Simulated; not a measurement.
## Sb_Zn (+2) in a 72-atom cell of ZnO (P6_3mc)

Wanted: the geometry of Sb_Zn at charge +2 in ZnO (P6_3mc), and the states that it brings. We take a cell of 72 host atoms with 1 Zn taken out and 1 Sb put in.

Method: plane-wave PAW DFT, r2SCAN; relaxation and single points of a defect supercell at fixed charge in a uniform background.

### Step 1. The starting structure

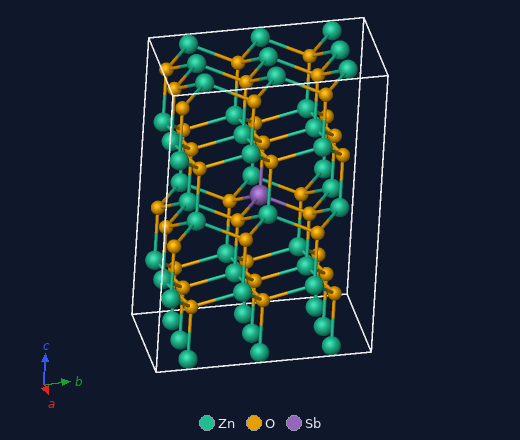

Start, viewed slightly off an axis; zinc teal, oxygen orange, antimony purple. Some periodic images of atoms are drawn too.

The cell holds 72 atoms: 35 Zn, 36 O and 1 Sb. Its edges and angles: a = 9.705 Å, b = 9.705 Å, c = 10.424 Å, α = 90.0°, β = 90.0°, γ = 120.0°. It derives from ZnO (space group P6_3mc). Nearest the centre at fractional (0.444, 0.556, 0.500): Sb38 at 0.00 Å, O11 at 1.97 Å, O43 at 1.97 Å, O35 at 1.97 Å, O40 at 1.98 Å, Zn9 at 3.21 Å, Zn41 at 3.21 Å, Zn13 at 3.21 Å. The cell carries charge +2.

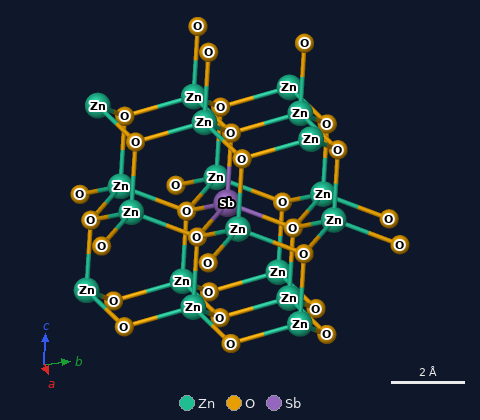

The atoms within 5 Å of the centre.

Coordinates:

```xyz
72
Lattice="9.7047 0.0000 0.0000 -4.8523 8.4045 0.0000 0.0000 0.0000 10.4244" Properties=species:S:1:pos:R:3 pbc="T T T"
Zn    1.6174    0.9338    2.6083
Zn    0.0000    1.8677    0.0022
O     1.6174    0.9338    4.5862
O     0.0000    1.8677    1.9801
Zn    1.6174    0.9338    7.8205
Zn    0.0000    1.8677    5.2144
O     1.6174    0.9338    9.7984
O     0.0000    1.8677    7.1923
Zn    0.0000    3.7353    2.6083
Zn   -1.6174    4.6692    0.0022
O     0.0000    3.7353    4.5862
O    -1.6174    4.6692    1.9801
Zn    0.0000    3.7353    7.8205
Zn   -1.6174    4.6692    5.2144
O     0.0000    3.7353    9.7984
O    -1.6174    4.6692    7.1923
Zn   -1.6174    6.5368    2.6083
Zn   -3.2349    7.4707    0.0022
O    -1.6174    6.5368    4.5862
O    -3.2349    7.4707    1.9801
Zn   -1.6174    6.5368    7.8205
Zn   -3.2349    7.4707    5.2144
O    -1.6174    6.5368    9.7984
O    -3.2349    7.4707    7.1923
Zn    4.8523    0.9338    2.6083
Zn    3.2349    1.8677    0.0022
O     4.8523    0.9338    4.5862
O     3.2349    1.8677    1.9801
Zn    4.8523    0.9338    7.8205
Zn    3.2349    1.8677    5.2144
O     4.8523    0.9338    9.7984
O     3.2349    1.8677    7.1923
Zn    3.2349    3.7353    2.6083
Zn    1.6174    4.6692    0.0022
O     3.2349    3.7353    4.5862
O     1.6174    4.6692    1.9801
Zn    3.2349    3.7353    7.8205
Sb    1.6174    4.6692    5.2144
O     3.2349    3.7353    9.7984
O     1.6174    4.6692    7.1923
Zn    1.6174    6.5368    2.6083
Zn    0.0000    7.4707    0.0022
O     1.6174    6.5368    4.5862
O     0.0000    7.4707    1.9801
Zn    1.6174    6.5368    7.8205
Zn    0.0000    7.4707    5.2144
O     1.6174    6.5368    9.7984
O     0.0000    7.4707    7.1923
Zn    8.0872    0.9338    2.6083
Zn    6.4698    1.8677    0.0022
O     8.0872    0.9338    4.5862
O     6.4698    1.8677    1.9801
Zn    8.0872    0.9338    7.8205
Zn    6.4698    1.8677    5.2144
O     8.0872    0.9338    9.7984
O     6.4698    1.8677    7.1923
Zn    6.4698    3.7353    2.6083
Zn    4.8523    4.6692    0.0022
O     6.4698    3.7353    4.5862
O     4.8523    4.6692    1.9801
Zn    6.4698    3.7353    7.8205
Zn    4.8523    4.6692    5.2144
O     6.4698    3.7353    9.7984
O     4.8523    4.6692    7.1923
Zn    4.8523    6.5368    2.6083
Zn    3.2349    7.4707    0.0022
O     4.8523    6.5368    4.5862
O     3.2349    7.4707    1.9801
Zn    4.8523    6.5368    7.8205
Zn    3.2349    7.4707    5.2144
O     4.8523    6.5368    9.7984
O     3.2349    7.4707    7.1923
```

Known beforehand: the electronic dielectric constant, (5.30, 5.30, 5.34), and the static one, (10.07, 10.07, 10.93), from a response run on this crystal (DFPT, PBEsol) at that run's own cell.

The cell's shortest repeat is 9.7 Å.

The total moment is held at 1 μB.

### Step 2. Relaxing the atoms, r2SCAN

Random displacements of about 0.05 Å break the site symmetry at the start, so that the relaxation can reach a distorted minimum if there is one. Forces are taken at one point at (¼, ¼, ¼). The cell holds 2 electrons fewer than the neutral one, with a uniform background that keeps it neutral on the whole. The electron count is odd, so at least one spin is unpaired; this run locks the moment at 1 μB.

Input file qp2_M1.relax/input.yaml:

```yaml
crystal:
  lattice:
    - [3.23489549, 0.0, 0.0]
    - [-1.61744775, 2.80150168, 0.0]
    - [0.0, 0.0, 5.2122085]
  atoms:
    - { symbol: Zn, position: [0.66666667, 0.33333333, 0.50041752] }
    - { symbol: Zn, position: [0.33333333, 0.66666667, 0.00041752] }
    - { symbol: O, position: [0.66666667, 0.33333333, 0.87989248] }
    - { symbol: O, position: [0.33333333, 0.66666667, 0.37989248] }
  supercell: [3, 3, 2]
  defects: [{ substitution: { at: 37, symbol: Sb } }]
total_charge: 2
basis:
  ecutwfc: 500
  xc_grid: 2
hamiltonian:
  xc: r2scan
  pseudopotentials: { kind: paw, paw: { folder: soft_1 } }
kpoints:
  mp_grid: { grid: [1, 1, 1], shift: [0.25, 0.25, 0.25] }
magnetization:
  spin_polarized: true
  initial_magnetization: 1
  spin_locking: { lock_magnetization: hard }
scf:
  occupations: { method: fixed }
  max_iter: 100
output:
  forces: true
  charged_corrections: { epsilon: [5.3, 5.3, 5.34], static_epsilon: [10.07, 10.07, 10.93] }
relax:
  f_tol: 0.02
  max_steps: 80
  random_displacement: { amplitude: 0.05, seed: 5818 }
checkpoint:
  write: "../qp2_M1.relax.run"
  compress: false
  write_wavefunctions: true
  write_every: 100000
```

Launch:

```
dft run input.yaml --threads 4 --pin off --max-ram 15073MiB --backend cpu --events-out ev --progress --plain --runs-dir out
```

Numbers of over 12 decimals in the logs are rounded to 6 here.

The program printed:

```text
[... repeated set-up lines and file paths are left out, and long positions are rounded to six places ...]
Warning: This run holds its total moment fixed (magnetization.spin_locking.lock_magnetization: hard) and mixes its density by anderson or broyden (scf.mixing.algorithm, typed or taken by auto). [...]
Engine: dft, aarch64-unknown-linux-gnu
Pseudopotentials: kind: paw
Pseudopotential: Zn, paw, valence charge 12, recommended cutoff 500 eV (meta_gga), soft_1/Zn.paw
Pseudopotential: O, paw, valence charge 6, recommended cutoff 500 eV (meta_gga), soft_1/O.paw
Pseudopotential: Sb, paw, valence charge 15, recommended cutoff 500 eV (meta_gga), soft_1/Sb.paw
Functional definition: r2SCAN
  parameter k0 = 0.174
  parameter k1 = 0.065
  parameter a1 = 4.9479
  exchange = r2scan_x(k0 = k0, k1 = k1, a1 = a1)
  correlation = r2scan_c
Crystal: 72 atoms, lattice volume = 850.248 Å³
Basis set: ecut = 500 eV, 21561 PW (Γ), exchange–correlation on 144×144×160 points (8 copies of the dense FFT grid, shifted against one another)
Bands: 397, of which v1, the nominal top of the filled ones, is band 325 counted from 1 (324 counted from 0)
Symmetry: 1 space group operations
k-points: 1
Non-local potential: Zn, projectors of the file, l = 0: 2, l = 1: 2, l = 2: 3, l = 3: 1
Non-local potential: O, projectors of the file, l = 0: 2, l = 1: 2, l = 2: 1
Non-local potential: Sb, projectors of the file, l = 0: 2, l = 1: 2, l = 2: 2, l = 3: 1
PAW form: soft (Blöchl's): semilocal exchange-correlation on the pseudo side does not see the compensation charge
PAW frozen core: Zn, regenerated for the run's functional (the file was generated under x = pbe(κ = 0.804, μ = 0.219515), c = pbe(β = 0.066725))
PAW frozen core: O, regenerated for the run's functional (the file was generated under x = pbe(κ = 0.804, μ = 0.219515), c = pbe(β = 0.066725))
PAW frozen core: Sb, regenerated for the run's functional (the file was generated under x = pbe(κ = 0.804, μ = 0.219515), c = pbe(β = 0.066725))
PAW one-centre angular grid: Zn, 590 points (default); XC on 160 Gauss nodes
PAW one-centre angular grid: O, 302 points (default); XC on 160 Gauss nodes
PAW one-centre angular grid: Sb, 590 points (default); XC on 160 Gauss nodes
Initial density: superposition of atomic densities (chi_scale 0.1, normalization cell, long waves kept (reshape's long-wave potential 0.09 eV rms))
Starting moments: Σ|m| = 1 μB on 72 of 72 sites
Initial wavefunctions: pseudopotential atomic-orbital guess
Functional: x = r2scan, c = r2scan; τ floored in thin density (d = 2e-4 eV/Å³)
SCF iter   1: F=—  HF=-143430.511356 eV  |F-HF|=—  |Δ(HF+E_count)|=         —  Δρ=6.99e-2 (↑6.72e-2 ↓6.99e-2)  dr2=9.45e1  dr2_τ=4.29e-1  dr2_m=4.81e-2  M=1.000 μB ∫|m|=1.012 μB  β_m=1.20  ethr=3.10e-3  ⟨swp⟩=4.5  Hψ=2895  notcnv=0  defer=140
preconditioner: auto → Resta (q_TF=auto, 2.608 Å⁻¹)  ε∞=5.4  [insulator: Δε(μ)=0.803 eV  Ē_g=15.408 eV  n_scr=242 (ndim 8)  ℏωp=32.4 eV  f_vac=0.000  ε∞_Penn≈5.4]
spin=Collinear: Resta preconditioning applied to the charge; magnetization (m = ρ↑ − ρ↓) channel mixes plain (no charge-response kernel on spin).
SCF iter   2: F=—  HF=-143408.852438 eV  |F-HF|=—  |Δ(HF+E_count)|=    2.17e1  Δρ=3.64e-2 (↑3.64e-2 ↓3.62e-2)  dr2=3.14e1  dr2_τ=9.45e-2  dr2_m=1.33e-2  M=1.000 μB ∫|m|=1.106 μB  β_m=1.20  ethr=3.10e-3  ⟨swp⟩=2.0  Hψ=1443  notcnv=0  defer=135  κ⁻¹=1.0e0(r=1)
SCF iter   3: F=—  HF=-143403.756047 eV  |F-HF|=—  |Δ(HF+E_count)|=    5.10e0  Δρ=9.03e-3 (↑9.01e-3 ↓9.03e-3)  dr2=3.35e0  dr2_τ=1.64e-2  dr2_m=5.04e-3  M=1.000 μB ∫|m|=1.221 μB  β_m=1.20  ethr=3.10e-3  ⟨swp⟩=2.5  Hψ=1430  notcnv=0  defer=137  κ⁻¹=1.4e-2(r=2)
SCF iter   4: F=—  HF=-143403.078044 eV  |F-HF|=—  |Δ(HF+E_count)|=   6.78e-1  Δρ=5.05e-3 (↑4.98e-3 ↓5.05e-3)  dr2=7.16e-1  dr2_τ=8.54e-3  dr2_m=1.79e-3  M=1.000 μB ∫|m|=1.144 μB  β_m=1.20  ethr=5.16e-4  ⟨swp⟩=2.5  Hψ=1477  notcnv=0  defer=140  κ⁻¹=9.0e-3(r=3)
SCF iter   5: F=—  HF=-143403.583161 eV  |F-HF|=—  |Δ(HF+E_count)|=   5.05e-1  Δρ=4.23e-3 (↑4.23e-3 ↓4.21e-3)  dr2=2.65e-1  dr2_τ=1.87e-3  dr2_m=1.57e-4  M=1.000 μB ∫|m|=1.152 μB  β_m=1.20  ethr=1.10e-4  ⟨swp⟩=3.0  Hψ=1308  notcnv=0  defer=141  κ⁻¹=7.8e-4(r=4)
SCF iter   6: F=—  HF=-143403.658732 eV  |F-HF|=—  |Δ(HF+E_count)|=   7.56e-2  Δρ=1.20e-3 (↑1.00e-3 ↓1.20e-3)  dr2=3.28e-2  dr2_τ=2.97e-4  dr2_m=6.32e-4  M=1.000 μB ∫|m|=1.165 μB  β_m=1.20  ethr=4.08e-5  ⟨swp⟩=3.0  Hψ=1521  notcnv=0  defer=141  κ⁻¹=1.8e-4(r=5)
SCF iter   7: F=—  HF=-143403.643967 eV  |F-HF|=—  |Δ(HF+E_count)|=   1.48e-2  Δρ=7.18e-4 (↑7.18e-4 ↓7.02e-4)  dr2=1.20e-2  dr2_τ=9.18e-5  dr2_m=1.38e-5  M=1.000 μB ∫|m|=1.164 μB  β_m=1.20  ethr=5.06e-6  ⟨swp⟩=2.0  Hψ=667  notcnv=0  defer=141  κ⁻¹=5.3e-5(r=6)
SCF iter   8: F=—  HF=-143403.640752 eV  |F-HF|=—  |Δ(HF+E_count)|=   3.22e-3  Δρ=4.31e-4 (↑4.31e-4 ↓4.16e-4)  dr2=1.89e-3  dr2_τ=1.90e-5  dr2_m=6.93e-6  M=1.000 μB ∫|m|=1.164 μB  β_m=1.20  ethr=1.85e-6  ⟨swp⟩=2.0  Hψ=1269  notcnv=0  defer=141  κ⁻¹=1.1e-5(r=7)
SCF iter   9: F=—  HF=-143403.648944 eV  |F-HF|=—  |Δ(HF+E_count)|=   8.19e-3  Δρ=3.70e-4 (↑3.59e-4 ↓3.70e-4)  dr2=1.59e-3  dr2_τ=7.58e-6  dr2_m=2.40e-6  M=1.000 μB ∫|m|=1.165 μB  β_m=1.20  ethr=2.91e-7  ⟨swp⟩=2.0  Hψ=1233  notcnv=0  defer=141  κ⁻¹=4.7e-6(r=8)
SCF iter  10: F=—  HF=-143403.652127 eV  |F-HF|=—  |Δ(HF+E_count)|=   3.18e-3  Δρ=1.17e-4 (↑1.17e-4 ↓1.17e-4)  dr2=3.06e-4  dr2_τ=1.34e-6  dr2_m=8.44e-7  M=1.000 μB ∫|m|=1.165 μB  β_m=1.20  ethr=2.44e-7  ⟨swp⟩=2.0  Hψ=1268  notcnv=0  defer=141  κ⁻¹=8.7e-7(r=8)
SCF iter  11: F=—  HF=-143403.651902 eV  |F-HF|=—  |Δ(HF+E_count)|=   2.25e-4  Δρ=6.27e-5 (↑6.20e-5 ↓6.27e-5)  dr2=1.08e-4  dr2_τ=6.63e-7  dr2_m=1.41e-7  M=1.000 μB ∫|m|=1.164 μB  β_m=1.20  ethr=4.71e-8  ⟨swp⟩=2.0  Hψ=1201  notcnv=0  defer=141  κ⁻¹=5.3e-6(r=8)
SCF iter  12: F=—  HF=-143403.651838 eV  |F-HF|=—  |Δ(HF+E_count)|=   6.40e-5  Δρ=2.85e-5 (↑2.74e-5 ↓2.85e-5)  dr2=1.15e-5  dr2_τ=8.91e-8  dr2_m=1.70e-7  M=1.000 μB ∫|m|=1.164 μB  β_m=1.20  ethr=1.66e-8  ⟨swp⟩=2.0  Hψ=1311  notcnv=0  defer=141  κ⁻¹=3.4e-6(r=8)
SCF iter  13: F=-143403.651841 eV  HF=-143403.651840 eV  |F-HF|=1.24e-6  |Δ(HF+E_count)|=   2.11e-6  Δρ=9.86e-6 (↑9.86e-6 ↓9.54e-6)  dr2=1.89e-6  dr2_τ=2.89e-8  dr2_m=1.11e-8  M=1.000 μB ∫|m|=1.164 μB  ethr=1.54e-9  ⟨swp⟩=3.0  Hψ=2089  notcnv=0
SCF 1 converged in 13 iterations: F = -143403.651841 eV  dr2 = 1.89e-6
  greatest PAW one-centre occupation: 0.996 electrons in one spin orbital (limit 2), on the Sb atom at site 37 (counted from 0), in its partial waves of l = 2
[...]
SCF iter   4: F=—  HF=-143405.951376 eV  |F-HF|=—  |Δ(HF+E_count)|=   4.69e-6  Δρ=1.81e-5 (↑1.81e-5 ↓1.80e-5)  dr2=1.05e-5  dr2_τ=7.64e-8  dr2_m=7.99e-8  M=1.000 μB ∫|m|=1.161 μB  β_m=1.20  ethr=2.66e-8  ⟨swp⟩=2.5  Hψ=1264  notcnv=0  defer=135  κ⁻¹=2.5e-3(r=3)
SCF iter   5: F=—  HF=-143405.952076 eV  |F-HF|=—  |Δ(HF+E_count)|=   7.01e-4  Δρ=1.12e-5 (↑1.12e-5 ↓1.07e-5)  dr2=4.87e-6  dr2_τ=2.58e-8  dr2_m=2.05e-8  M=1.000 μB ∫|m|=1.161 μB  β_m=1.20  ethr=1.61e-9  ⟨swp⟩=2.0  Hψ=1019  notcnv=0  defer=135  κ⁻¹=8.0e-4(r=4)
SCF iter   6: F=—  HF=-143405.952077 eV  |F-HF|=—  |Δ(HF+E_count)|=   1.02e-6  Δρ=5.39e-6 (↑5.10e-6 ↓5.39e-6)  dr2=1.27e-6  dr2_τ=7.71e-9  dr2_m=6.36e-9  M=1.000 μB ∫|m|=1.161 μB  β_m=1.20  ethr=7.50e-10  ⟨swp⟩=2.5  Hψ=1308  notcnv=0  defer=135  κ⁻¹=1.9e-4(r=5)
SCF iter   7: F=—  HF=-143405.952077 eV  |F-HF|=—  |Δ(HF+E_count)|=   5.34e-8  Δρ=2.43e-6 (↑2.31e-6 ↓2.43e-6)  dr2=2.35e-7  dr2_τ=9.02e-10  dr2_m=1.71e-9  M=1.000 μB ∫|m|=1.161 μB  β_m=1.20  ethr=1.95e-10  ⟨swp⟩=2.0  Hψ=1307  notcnv=0  defer=135  κ⁻¹=4.7e-5(r=6)
SCF iter   8: F=—  HF=-143405.952077 eV  |F-HF|=—  |Δ(HF+E_count)|=   3.79e-8  Δρ=1.73e-6 (↑1.73e-6 ↓1.71e-6)  dr2=1.04e-7  dr2_τ=2.73e-10  dr2_m=2.95e-10  M=1.000 μB ∫|m|=1.161 μB  β_m=1.20  ethr=1.54e-11  ⟨swp⟩=4.0  Hψ=2102  notcnv=0  κ⁻¹=1.1e-5(r=7)
SCF iter   9: F=-143405.952077 eV  HF=-143405.952077 eV  |F-HF|=3.90e-9  |Δ(HF+E_count)|=   4.06e-8  Δρ=6.75e-7 (↑6.33e-7 ↓6.75e-7)  dr2=1.19e-8  dr2_τ=7.28e-11  dr2_m=2.35e-10  M=1.000 μB ∫|m|=1.161 μB  ethr=1.54e-11  ⟨swp⟩=4.0  Hψ=2384  notcnv=0
SCF 5 converged in 9 iterations: F = -143405.952077 eV  dr2 = 1.19e-8
relax step   5: F+E_penalty+E_count = -143405.95207724 eV  Δ(F+E_penalty+E_count) = -8.841e-4 eV  max|allowed force component| = 1.517e-2 eV/Å  Δτ_max = 0.0055 Å  (9 SCF iters, accepted)
NSCF: frozen V_eff on 1 k-points
the band table was solved once a step of the walk had ended and its energy, with any forces and stress, was formed, with the checks that follow a solve (3076 applications of the Hamiltonian). They found nothing against the state; [...]
iter 1 solved again at ethr=1.84e-12 eV; its pass at ethr=3.10e-3 eV (dr2=1.20e-8 eV) is discarded
SCF iter   1: F=—  HF=-143405.952077 eV  |F-HF|=—  |Δ(HF+E_count)|=         —  Δρ=6.74e-7 (↑6.33e-7 ↓6.74e-7)  dr2=1.19e-8  dr2_τ=7.30e-11  dr2_m=2.35e-10  M=1.000 μB ∫|m|=1.161 μB  β_m=1.20  ethr=1.84e-12  ⟨swp⟩=2.0  Hψ=2824  notcnv=0
SCF iter   2: F=-143405.952077 eV  HF=-143405.952077 eV  |F-HF|=1.34e-9  |Δ(HF+E_count)|=  1.16e-10  Δρ=4.41e-7 (↑4.41e-7 ↓4.37e-7)  dr2=6.59e-9  dr2_τ=3.10e-11  dr2_m=7.60e-12  M=1.000 μB ∫|m|=1.161 μB  ethr=1.83e-12  ⟨swp⟩=2.5  Hψ=1454  notcnv=0
SCF 6 converged in 2 iterations: F = -143405.952077 eV  dr2 = 6.59e-9
NSCF: frozen V_eff on 1 k-points
the band table was solved once a step of the walk had ended and its energy, with any forces and stress, was formed, with the checks that follow a solve (2226 applications of the Hamiltonian). They found nothing against the state; [...]
SCF converged after 2 iterations
Stability not checked: this state was not tested for a lower state beside it, because the mixer in use, unlike msr1, does not test its closes by its own steps (another_mixer; see scf.mixing.algorithm and scf.lower_state_search)
Magnetization: 1.0000 μB (325.0000 up, 324.0000 down)
Absolute magnetization: 1.1369 μB (∫|ρ↑−ρ↓|, with the PAW one-centre terms)
Spin contamination: 0.0033 ħ² per cell (⟨S²⟩ above its minimum at these occupations)
Per-site moments (μB) at R_I (Å): [(0.000274523, 0.806239), (0.000487207, 0.808330), (0.00677102, 0.803357), [... 69 left out ...]
Free energy (F): -143405.952077 eV
Harris-Foulkes:  -143405.952077 eV  (|F-HF|=1.34e-9)
Internal energy: -143405.952077 eV  (E = F + TS)
E sigma→0 (E₀):  -143405.952077 eV
Fermi energy:    7.976687 (↑ 7.976687, ↓ 7.028439) eV
--- Per-component energies (eV) ---
  E_band       = 749.358334
  E_kinetic    = 11338.364567
  E_local      = -79336.542044  (includes V_loc(G=0)·N_el)
  E_nonlocal   = 31356.794731
  E_hartree    = 29976.042573
  E_xc         = -5051.592879
  E_vxc        = -5509.755532  (∫ρ·V_xc dr)
  E_paw        = -77643.384925  (= ΣΔE_a)
  E_vpaw       = -17376.489675  (= ΣTr[D̂ρ^β])
  E_aug_tail   = 0.011572  (compensation charges beyond the density's cutoff)
  E_vtau       = 324.888692  (kinetic-family band-sum trace: ∫τ·v_τ [+ j·A + Jᵃ·Aᵃ] dr)
  E_ewald      = -54038.610258
  E_core_change = -7.035414  (= ΣΔE_core)
  E_smearing   = -0.000000  (= −TS)
  E_closure    = -0.000000  (closes the sum)
  E_deformation_potential = 28.771581  (in the stress; not in F)
  Σ components = -143405.952077   (vs F -143405.952077, Δ=0.00e0)
--- Forces (eV/Å), atoms counted from 1 ---
  atom   1  Zn    -0.00060729    -0.00190551    -0.00005492
  atom   2  Zn     0.00006980    -0.00255683    -0.00048837
  [... 6 atoms left out ...]
  atom   9  Zn     0.00231445     0.00059562    -0.00688516
  [... 1 atom left out ...]
  atom  11  O      0.00583920     0.00531045    -0.00071988
  [... 1 atom left out ...]
  atom  13  Zn    -0.00516244     0.00078175     0.00110952
  [... 19 atoms left out ...]
  atom  33  Zn     0.00080024     0.00183641    -0.00937649
  [... 1 atom left out ...]
  atom  35  O     -0.00321888     0.00314105    -0.00545874
  [... 2 atoms left out ...]
  atom  38  Sb     0.00051630     0.00344979    -0.00570976
  [... 1 atom left out ...]
  atom  40  O     -0.00360904     0.00211995     0.01530803
  atom  41  Zn    -0.00223192    -0.00054277    -0.00580991
  [... 1 atom left out ...]
  atom  43  O     -0.00176694    -0.01211108    -0.00007223
  [... 1 atom left out ...]
  atom  45  Zn    -0.00824489     0.00366779     0.00204620
  [... 27 atoms left out ...]
  max |Σ_I F_I| component: 9.81e-3 eV/Å
--- Charged-cell corrections in eV (Makov–Payne, q = +2.000 e, ε = [10.070, 10.070, 10.930]) ---
  F (periodic)     = -143405.952077  (uncorrected; the corrections below are reported, never added to it)
  E_corr1          = +0.837245  (monopole, q²α_M/2ε̄L, of the cell on which ε is isotropic)
  F Makov-Payne    = -143405.114832  (F + E_corr1; no measured alignment; for a localised charge, not one spread in a band: unchecked)
  no potential alignment in this run, which stands beside a crystal: run the host's input off dft write-host-input, and read the two finished runs by dft place-levels (neither reads a slab, a wire or a sheet, whose cell leaves a vacuum)
--- Band table (eV) ---
  k-point 0 ↑: bands = ["-23.1851", "-23.1829", "-23.1751", "-23.0771", [... 389 left out ...] "17.7607", "17.8385", "17.9726", "18.0643"]
  k-point 0 ↓: bands = ["-23.0944", "-23.0930", "-23.0899", "-22.9821", [... 389 left out ...] "17.7777", "17.8554", "17.9987", "18.0789"]
--- Relaxed structure (5 steps of the walk, 5 accepted, 0 SCFs on fresh bases) ---
  F+E_penalty+E_count = -143405.95207724 eV   max|allowed force component| = 1.517e-2 eV/Å
  atoms:
    - { symbol: Zn, position: [0.221984, 0.110059, 0.249125] }
    - { symbol: Zn, position: [0.109641, 0.219821, 0.000386] }
    [... 6 atoms left out ...]
    - { symbol: Zn, position: [0.217821, 0.442552, 0.237574] }
    [... 1 atom left out ...]
    - { symbol: O, position: [0.220134, 0.444158, 0.438265] }
    [... 1 atom left out ...]
    - { symbol: Zn, position: [0.210944, 0.438935, 0.759089] }
    [... 19 atoms left out ...]
    - { symbol: Zn, position: [0.558486, 0.442177, 0.237506] }
    [... 1 atom left out ...]
    - { symbol: O, position: [0.557222, 0.443232, 0.437713] }
    [... 2 atoms left out ...]
    - { symbol: Sb, position: [0.445243, 0.556586, 0.501182] }
    [... 1 atom left out ...]
    - { symbol: O, position: [0.444331, 0.555977, 0.695188] }
    - { symbol: Zn, position: [0.558510, 0.783301, 0.237361] }
    [... 1 atom left out ...]
    - { symbol: O, position: [0.557107, 0.781880, 0.437766] }
    [... 1 atom left out ...]
    - { symbol: Zn, position: [0.561796, 0.789635, 0.759063] }
    [... 27 atoms left out ...]
```

Elapsed: 6.2 min, on 4 threads of Arm Neoverse V2, shared host; peak memory 5.1 GiB.

[end of part 1 of 2]

[Logs are printed without paths, hosts, clocks, repeated set-up lines and the standing remarks that a program may print on its own settings, such as how far it seeks lower states.]

[Hosts, paths, dates, database ids (printed as entryN), source tags and the programs' standing remarks are cut or masked in the printed files.]

[A defect's name tells the site on which it was built; relaxed atoms can leave that site.]

[For some hosts the program warned that the k-mesh of the response run may be too coarse for force constants and the static dielectric constant; such warnings are not shown here.]
